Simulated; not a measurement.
# Phonon transport in PbSe (Clausthalite, Fm-3m)

How well does the lattice of PbSe (Clausthalite) conduct heat?

Measurements to reproduce:
- thermal conductivity 2 W/m/K near room temperature (given in “Combining the AFLOW GIBBS and Elastic Libraries to efficiently and robustly screen thermo-mechanical properties of solids”, 2017, arXiv:1611.05714)
- thermal conductivity 2 W/m/K near room temperature (given in “Predicting the lattice thermal conductivity of solids by solving the Boltzmann transport equation: AFLOW - AAPL an automated, accurate and efficient framework”, 2017, arXiv:1611.05481)

Calculated with an electronic-structure code; DFT LDA, scalar-relativistic, plane waves, PAW; PAW set soft_1.

## Step 1: Starting point

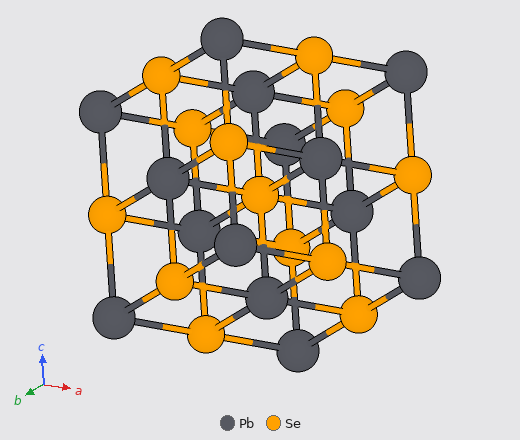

Start, viewed from a free direction; lead dark grey, selenium orange. This picture shows the conventional cell, with its axes. Some periodic images of atoms are drawn too.

## Step 2: Probe on a coarse mesh

A cheap single point shows whether the cell is a metal or an insulator and how far it is from rest; that sets the k-mesh and the occupations of what follows.

File input.yaml:

```yaml
crystal:
  lattice:
    - [0.0, 3.06065, 3.06065]
    - [3.06065, 0.0, 3.06065]
    - [3.06065, 3.06065, 0.0]
  atoms:
    - { symbol: Pb, position: [0.0, 0.0, 0.0] }
    - { symbol: Se, position: [0.5, 0.5, 0.5] }
kpoints:
  mp_grid: { grid: [6, 6, 6] }
hamiltonian:
  xc: lda
  pseudopotentials: { kind: paw, paw: { folder: soft_1 }, xc_functional: pbe }
scf:
  occupations: { method: gaussian, width: 0.1 }
  lower_state_search: "off"
output:
  forces: true
  stress: true
  eigenvalues: true
```

Started as:

```console
> dft run input.yaml --threads 18 --pin off --max-ram 92160MiB --backend cuda --events-out ev --progress --plain --runs-dir out
```

Numbers of over 12 decimals in the logs are rounded to 6 here.

Log:

```text
Engine: dft, aarch64-unknown-linux-gnu
Pseudopotentials: kind: paw
Pseudopotential: Pb, paw, valence charge 14, recommended cutoff 420 eV (normal), soft_1/Pb.paw
Pseudopotential: Se, paw, valence charge 16, recommended cutoff 420 eV (normal), soft_1/Se.paw
Functional definition: SPW92
  exchange = slater_x
  correlation = pw_c
device memory: the entry about to start is reckoned to put 0.8 GiB on a device that reports 182.5 GiB free
GPU FFT provider: cuFFT
GPU libraries: cuBLAS 13.8.1, cuFFT 12.4.0, cuSOLVER 12.3.2
GPU matrix products: emulated (plane waves: as basis.precision tells), large ones in fixed point in workspaces of 1.00 GiB
Crystal: 2 atoms, lattice volume = 57.342 Å³
Basis set: ecut = 420 eV, 1139 PW (Γ)
Bands: 19, of which v1, the nominal top of the filled ones, is band 15 counted from 1 (14 counted from 0)
Symmetry: 48 space group operations
Space group: Fm-3m (ITA 225), of the structure as read, at distance tolerance 3.9e-5 Å
k-points: 16 of 216
Non-local potential: Pb, projectors of the file, l = 0: 2, l = 1: 2, l = 2: 2, l = 3: 1
Non-local potential: Se, projectors of the file, l = 0: 2, l = 1: 2, l = 2: 3, l = 3: 1
PAW form: soft (Blöchl's): semilocal exchange-correlation on the pseudo side does not see the compensation charge
PAW frozen core: Pb, regenerated for the run's functional, and the local potential with it (the file was generated under x = pbe(κ = 0.804, μ = 0.219515), c = pbe(β = 0.066725))
PAW frozen core: Se, regenerated for the run's functional, and the local potential with it (the file was generated under x = pbe(κ = 0.804, μ = 0.219515), c = pbe(β = 0.066725))
PAW one-centre angular grid: Pb, 590 points (default); XC on 64 Gauss nodes
PAW one-centre angular grid: Se, 590 points (default); XC on 64 Gauss nodes
Initial density: superposition of atomic densities (chi_scale 0.1, normalization cell, long waves kept (reshape's long-wave potential 0.00 eV rms))
Initial wavefunctions: pseudopotential atomic-orbital guess
GPU buffer pool allocated for 27000 grid points (all kernels)
GPU transforms: local potential and band sums: pruned to the plane-wave sphere, on 30×30×30
Functional: x = slater, c = lda
SCF iter   1: F=—  HF=-16988.544906 eV  |F-HF|=—  |Δ(HF+E_count)|=         —  Δρ=2.00e-2  dr2=3.67e-1  ethr=3.10e-3  ⟨swp⟩=6.2  Hψ=1509  notcnv=0
preconditioner: auto → none  [insulator: Δε(μ)=0.396 eV  Ē_g=15.150 eV  σ=0.100 eV  W_gap=0.99  n_scr=14 (ndim 8)  ℏωp=21.9 eV  f_vac=0.000  D(μ)=0.01/eV (n_scr^D=0)  ε∞_Penn≈3.1]
SCF iter   2: F=—  HF=-16988.463693 eV  |F-HF|=—  |Δ(HF+E_count)|=   8.12e-2  Δρ=9.68e-3  dr2=8.24e-2  ethr=1.22e-3  ⟨swp⟩=2.0  Hψ=487  notcnv=0
SCF iter   3: F=—  HF=-16988.441774 eV  |F-HF|=—  |Δ(HF+E_count)|=   2.19e-2  Δρ=9.77e-4  dr2=3.66e-4  ethr=2.75e-4  ⟨swp⟩=2.0  Hψ=416  notcnv=0
SCF iter   4: F=—  HF=-16988.441538 eV  |F-HF|=—  |Δ(HF+E_count)|=   2.36e-4  Δρ=2.97e-4  dr2=1.92e-5  ethr=1.22e-6  ⟨swp⟩=2.0  Hψ=672  notcnv=0
SCF iter   5: F=—  HF=-16988.441569 eV  |F-HF|=—  |Δ(HF+E_count)|=   3.08e-5  Δρ=8.32e-5  dr2=2.50e-6  ethr=6.40e-8  ⟨swp⟩=2.0  Hψ=544  notcnv=0
SCF iter   6: F=-16988.441568 eV  HF=-16988.441568 eV  |F-HF|=4.21e-8  |Δ(HF+E_count)|=   6.21e-7  Δρ=2.08e-5  dr2=7.63e-8  ethr=3.33e-10  ⟨swp⟩=4.1  Hψ=1681  notcnv=0
SCF 1 converged in 6 iterations: F = -16988.441568 eV  dr2 = 7.63e-8
  greatest PAW one-centre occupation: 1.000 electrons in one spin orbital (limit 2), on the Se atom at site 1 (counted from 0), in its partial waves of l = 2
SCF converged after 6 iterations
Free energy (F): -16988.441568 eV
Harris-Foulkes:  -16988.441568 eV  (|F-HF|=4.21e-8)
Internal energy: -16988.440740 eV  (E = F + TS)
E sigma→0 (E₀):  -16988.441154 eV
Entropy (-TS):   -0.000829 eV (-0.414 meV/atom)
Fermi energy:    8.676194 eV
--- Per-component energies (eV) ---
  E_band       = -438.781050
  E_kinetic    = 403.349720
  E_local      = -3728.413182  (includes V_loc(G=0)·N_el)
  E_nonlocal   = -40.942706
  E_hartree    = 1810.190639
  E_xc         = -289.776533
  E_vxc        = -230.085452  (∫ρ·V_xc dr)
  E_paw        = -12133.280788  (= ΣΔE_a)
  E_vpaw       = -463.071866  (= ΣTr[D̂ρ^β])
  E_aug_tail   = -0.000366  (compensation charges beyond the density's cutoff)
  E_ewald      = -3011.707258
  E_core_change = 2.139736  (= ΣΔE_core)
  E_smearing   = -0.000829  (= −TS)
  E_closure    = 0.000000  (closes the sum)
  Σ components = -16988.441568   (vs F -16988.441568, Δ=0.00e0)
--- Forces (eV/Å), atoms counted from 1 ---
  atom   1  Pb     0.00000000    -0.00000000     0.00000000
  atom   2  Se    -0.00000000     0.00000000    -0.00000000
  max |Σ_I F_I| component: 4.08e-24 eV/Å
--- Stress (GPa, compression-positive) ---
       -2.187211       0.000000      -0.000000
        0.000000      -2.187211       0.000000
        0.000000      -0.000000      -2.187211
  P = ⅓ Tr σ = -2.1872 GPa (-21.872 kbar)
--- Band table (eV; the first three rows and the last of 16) ---
  k-point 0: bands = [... 11 lower, 2.1551, 6.7474, 6.7474, 6.7474, 13.2085, 13.2085, 13.2085, 15.1155]
  k-point 1: bands = [... 11 lower, 1.5208, 6.8221, 6.8221, 7.1717, 11.6344, 12.1815, 12.1815, 14.8611]
  k-point 2: bands = [... 11 lower, 0.3368, 7.0253, 7.0253, 7.8919, 9.8500, 10.8089, 10.8089, 15.6070]
  k-point 15: bands = [... 11 lower, 0.6133, 3.9638, 4.8249, 6.9699, 11.4710, 12.9240, 14.0069, 15.0698]
```

It took 1.9 s on 1 × NVIDIA GB200 with 18 threads of Arm Neoverse V2, shared host; peak memory 1.1 GiB; 2.1 s of CPU time.

In the SCF lines HF is the Harris–Foulkes energy and dr2 the Hartree energy of the density residual, in eV; the loop may stop once dr2 is under the threshold and the program's other checks hold. Hψ counts applications of the Hamiltonian.

This step gave:

```yaml
pressure: -2.187 GPa
volume_per_atom: 28.67 Å³/atom
gap_on_the_k_mesh: 0.1923 eV
```

The start is under -2.2 GPa at this level and looks like an insulator or semiconductor on this mesh.

## Step 3: Relaxation

The vibrations must be taken about the equilibrium of this functional, not about the starting cell, so the structure is relaxed.

input.yaml, the sections that differ from step 2:

```yaml
kpoints:
  mp_grid: { grid: [10, 10, 10] }
scf:
  occupations: { method: gaussian, width: 0.01 }
  lower_state_search: "off"
relax:
  adjacent_minimum: "off"
  f_tol: 0.005
  max_steps: 80
  cell: { stress_tol: 0.05 }
# crystal, hamiltonian, output: as in step 2
```

Log:

```text
[...]
Crystal: 2 atoms, lattice volume = 57.342 Å³
Basis set: ecut = 420 eV, 1139 PW (Γ)
Bands: 19, of which v1, the nominal top of the filled ones, is band 15 counted from 1 (14 counted from 0)
Symmetry: 48 space group operations
[...]
k-points: 47 of 1000
[...]
SCF iter   1: F=—  HF=-16988.540240 eV  |F-HF|=—  |Δ(HF+E_count)|=         —  Δρ=2.02e-2  dr2=3.74e-1  ethr=3.10e-3  ⟨swp⟩=6.7  Hψ=4508  notcnv=0
[...]
SCF iter   2: F=—  HF=-16988.458870 eV  |F-HF|=—  |Δ(HF+E_count)|=   8.14e-2  Δρ=9.65e-3  dr2=8.21e-2  ethr=1.25e-3  ⟨swp⟩=2.0  Hψ=1439  notcnv=0
[...]
SCF iter   6: F=-16988.436965 eV  HF=-16988.436965 eV  |F-HF|=2.22e-9  |Δ(HF+E_count)|=   2.28e-8  Δρ=1.41e-5  dr2=2.98e-8  ethr=3.33e-10  ⟨swp⟩=5.9  Hψ=4430  notcnv=0
SCF 1 converged in 6 iterations: F = -16988.436965 eV  dr2 = 2.98e-8
[...]
relax step   1: F+E_penalty+E_count = -16988.43696518 eV  Δ(F+E_penalty+E_count) = +0.000e0 eV  max|allowed force component| = 3.016e-25 eV/Å  Δτ_max = 0.0000 Å  P = -2.100 GPa  Ω = 57.342 Å³  (6 SCF iters, dr2 threshold 1.00e-7 eV, accepted)
[...]
Crystal: 2 atoms, lattice volume = 53.998 Å³
Basis set: ecut = 420 eV, 1067 PW (Γ)
[...]
iter 1 solved again at ethr=4.57e-6 eV; its pass at ethr=3.10e-3 eV (dr2=1.37e-3 eV) is discarded
[...]
SCF iter   2: F=—  HF=-16988.448184 eV  |F-HF|=—  |Δ(HF+E_count)|=   2.75e-4  Δρ=6.56e-4  dr2=2.87e-4  ethr=4.32e-6  ⟨swp⟩=2.0  Hψ=1108  notcnv=0
[...]
SCF iter   6: F=-16988.448137 eV  HF=-16988.448137 eV  |F-HF|=2.18e-10  |Δ(HF+E_count)|=   3.91e-9  Δρ=8.30e-7  dr2=3.39e-10  ethr=1.20e-11  ⟨swp⟩=1.0  Hψ=2681  notcnv=0
SCF 2 converged in 6 iterations: F = -16988.448137 eV  dr2 = 3.39e-10
relax step   2: F+E_penalty+E_count = -16988.44813661 eV  Δ(F+E_penalty+E_count) = -1.117e-2 eV  max|allowed force component| = 4.719e-26 eV/Å  Δτ_max = 0.0000 Å  P = +1.200 GPa  Ω = 53.998 Å³  energy of the carried Pulay correction = +5.148e-4 eV  (6 SCF iters, dr2 threshold 2.00e-7 eV, accepted)
[...]
Crystal: 2 atoms, lattice volume = 55.168 Å³
[...]
SCF iter   4: F=-16988.452260 eV  HF=-16988.452260 eV  |F-HF|=6.91e-9  |Δ(HF+E_count)|=   8.26e-7  Δρ=1.63e-5  dr2=5.58e-8  ethr=6.67e-10  ⟨swp⟩=4.6  Hψ=4709  notcnv=0
SCF 3 converged in 4 iterations: F = -16988.452260 eV  dr2 = 5.58e-8
relax step   3: F+E_penalty+E_count = -16988.45225968 eV  Δ(F+E_penalty+E_count) = -4.123e-3 eV  max|allowed force component| = 4.481e-25 eV/Å  Δτ_max = 0.0000 Å  P = -0.031 GPa  Ω = 55.168 Å³  energy of the carried Pulay correction = +3.296e-4 eV  (4 SCF iters, dr2 threshold 2.00e-7 eV, accepted)
[...]
SCF iter   1: F=—  HF=-16988.451942 eV  |F-HF|=—  |Δ(HF+E_count)|=         —  Δρ=4.28e-5  dr2=1.56e-7  ethr=1.10e-8  ⟨swp⟩=4.0  Hψ=7600  notcnv=0
[...]
SCF iter   2: F=—  HF=-16988.451942 eV  |F-HF|=—  |Δ(HF+E_count)|=   1.40e-8  Δρ=2.13e-5  dr2=3.91e-8  ethr=5.20e-10  ⟨swp⟩=2.0  Hψ=1586  notcnv=0
[...]
SCF iter   5: F=-16988.451942 eV  HF=-16988.451942 eV  |F-HF|=7.28e-12  |Δ(HF+E_count)|=  2.98e-10  Δρ=2.58e-7  dr2=1.65e-11  ethr=1.00e-12  ⟨swp⟩=4.9  Hψ=4866  notcnv=0
SCF 4 converged in 5 iterations: F = -16988.451942 eV  dr2 = 1.65e-11
relax step   4: F+E_penalty+E_count = -16988.45194165 eV  Δ(F+E_penalty+E_count) = +3.180e-4 eV  max|allowed force component| = 1.893e-29 eV/Å  Δτ_max = 0.0000 Å  P = -0.033 GPa  Ω = 55.168 Å³  stress off target by 3.26e-2 GPa  SCF on the basis re-selected at this cell (its energy is not comparable with the rows above)  (5 SCF iters)
basis re-selected at this cell: Δ(F+E_penalty+E_count) = +3.180e-4 eV, ΔP = -0.001 GPa vs the last step (what re-selecting the basis moved, of the pressure what is left beyond the Pulay correction that the steps carried, after the strain that the cell walked since its last selection, with what the two solves' SCF thresholds leave and, on support functions, any second-order correction that the steps lacked; it is no m [...]
SCF converged after 5 iterations
Free energy (F): -16988.451942 eV
[...]
Internal energy: -16988.451942 eV  (E = F + TS)
E sigma→0 (E₀):  -16988.451942 eV
Fermi energy:    9.288022 eV
[...]
--- Stress (GPa, compression-positive) ---
       -0.032617      -0.000000      -0.000000
       -0.000000      -0.032617      -0.000000
       -0.000000      -0.000000      -0.032617
  P = ⅓ Tr σ = -0.0326 GPa (-0.326 kbar)
--- Band table (eV; the first three rows and the last of 47) ---
  k-point 0: bands = [... 11 lower, 2.8591, 7.2143, 7.2143, 7.2143, 13.9346, 13.9346, 13.9346, 15.6754]
  k-point 1: bands = [... 11 lower, 2.5700, 7.2432, 7.2432, 7.4195, 13.1387, 13.4451, 13.4451, 15.4965]
  k-point 2: bands = [... 11 lower, 1.8774, 7.3292, 7.3292, 7.8706, 11.8747, 12.5164, 12.5164, 15.4695]
  k-point 46: bands = [... 11 lower, 1.0245, 4.4480, 5.0020, 7.9898, 11.4910, 13.7529, 14.5168, 16.2368]
--- Relaxed structure (3 steps of the walk, 3 accepted, 1 SCFs on fresh bases) ---
  F+E_penalty+E_count = -16988.45194165 eV   max|allowed force component| = 1.893e-29 eV/Å   (the final SCF, on the basis selected at the relaxed cell)
  cell:  # Å, volume = 55.1676 Å³
    - [0, 3.021469, 3.021469]
    - [3.021469, 0, 3.021469]
    - [3.021469, 3.021469, 0]
  atoms:
    - { symbol: Pb, position: [0, 0, 0] }
    - { symbol: Se, position: [0.500000, 0.500000, 0.500000] }
```

Wall time 2.7 s (1 × NVIDIA GB200 with 18 threads); peak memory 1.1 GiB.

Step by step:

| step | energy less that of the first step (eV) | largest force component (eV/Å) | pressure (GPa) | volume (Å³) |
| --- | --- | --- | --- | --- |
| 1 | 0.0000 | 0.0000 | -2.10 | 57.34 |
| 2 | -0.0112 | 0.0000 | 1.20 | 54.00 |
| 3 | -0.0153 | 0.0000 | -0.03 | 55.17 |
| 4* | -0.0150 | 0.0000 | -0.03 | 55.17 |

Relaxation steps marked * repeat the geometry before them on a plane-wave basis chosen anew for their cell, so energy and pressure can jump there.

Forces are held to the 48 operations that the run works with; a distortion that breaks them can't arise in this run.

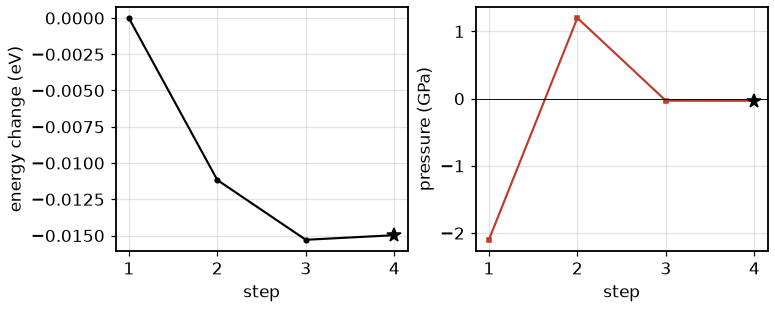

Energy and pressure along the relaxation. Stars mark steps on a basis chosen anew.

| conventional cell, symmetrised | before | after | change |
| --- | --- | --- | --- |
| a (Å) | 6.121 | 6.043 | -1.3 % |
| b (Å) | 6.121 | 6.043 | -1.3 % |
| c (Å) | 6.121 | 6.043 | -1.3 % |
| volume (Å³/atom) | 28.67 | 27.58 | -3.8 % |

The relaxed structure:

```xyz
2
Lattice="0.0000 3.0215 3.0215 3.0215 0.0000 3.0215 3.0215 3.0215 0.0000" Properties=species:S:1:pos:R:3 pbc="T T T"
Pb    0.0000    0.0000    0.0000
Se    3.0215    3.0215    3.0215
```

This step gave:

```yaml
pressure: -0.03262 GPa
volume_per_atom: 27.58 Å³/atom
gap_on_the_k_mesh: 0.05845 eV
```

The relaxation ends with a pressure of -0.03 GPa.

## Step 4: Tight relaxation

The thresholds are tightened for a last relaxation ahead of the phonons, and where mesh or smearing change with them the cell follows.

input.yaml, the sections that differ from step 3:

```yaml
crystal:
  lattice:
    - [0.0, 3.0214690527, 3.0214690527]
    - [3.0214690527, 0.0, 3.0214690527]
    - [3.0214690527, 3.0214690527, 0.0]
  atoms:
    - { symbol: Pb, position: [0.0, 0.0, 0.0] }
    - { symbol: Se, position: [0.5, 0.5, 0.5] }
kpoints:
  mp_grid: { grid: [12, 12, 12] }
relax:
  adjacent_minimum: "off"
  f_tol: 0.001
  max_steps: 60
  cell: { stress_tol: 0.01 }
# hamiltonian, scf, output: as in step 3
```

Log:

```text
[...]
Crystal: 2 atoms, lattice volume = 55.168 Å³
Basis set: ecut = 420 eV, 1067 PW (Γ)
Bands: 19, of which v1, the nominal top of the filled ones, is band 15 counted from 1 (14 counted from 0)
Symmetry: 48 space group operations
[...]
k-points: 72 of 1728
[...]
k-point 71: bands = [... 11 lower, 0.9759, 4.7181, 4.7181, 8.4065, 11.0081, 14.1517, 14.1517, 16.9940]
--- Relaxed structure (3 steps of the walk, 3 accepted, 1 SCFs on fresh bases) ---
[...]
cell:  # Å, volume = 55.1399 Å³
    - [0, 3.020963, 3.020963]
    - [3.020963, 0, 3.020963]
    - [3.020963, 3.020963, 0]
  atoms:
    - { symbol: Pb, position: [0, 0, 0] }
    - { symbol: Se, position: [0.5, 0.5, 0.5] }
[key lines of the parts left out:]
SCF converged after 4 iterations
Free energy (F): -16988.451681 eV
Fermi energy:    9.296230 eV
P = ⅓ Tr σ = -0.0001 GPa (-0.001 kbar)
```

Elapsed: 2.9 s, on 1 × NVIDIA GB200 with 18 threads; peak memory 1.1 GiB.

Little changed from the start: no atom moved by 0.005 Å and no cell edge by 0.1 %.

This step gave:

```yaml
pressure: -5.93e-5 GPa
volume_per_atom: 27.57 Å³/atom
gap_on_the_k_mesh: 0.05651 eV
```

The residual pressure is -5.9e-5 GPa, small enough for phonons.

(Continued in part 2 of 3.)

[Logs are printed without paths, hosts, clocks, repeated set-up lines and the standing remarks that a program may print on its own settings, such as how far it seeks lower states.]

[Hosts, paths, dates, database ids (printed as entryN), source tags and the programs' standing remarks are cut or masked in the printed files.]

[A step with changed settings may run another functional than the one named; its input shows which.]
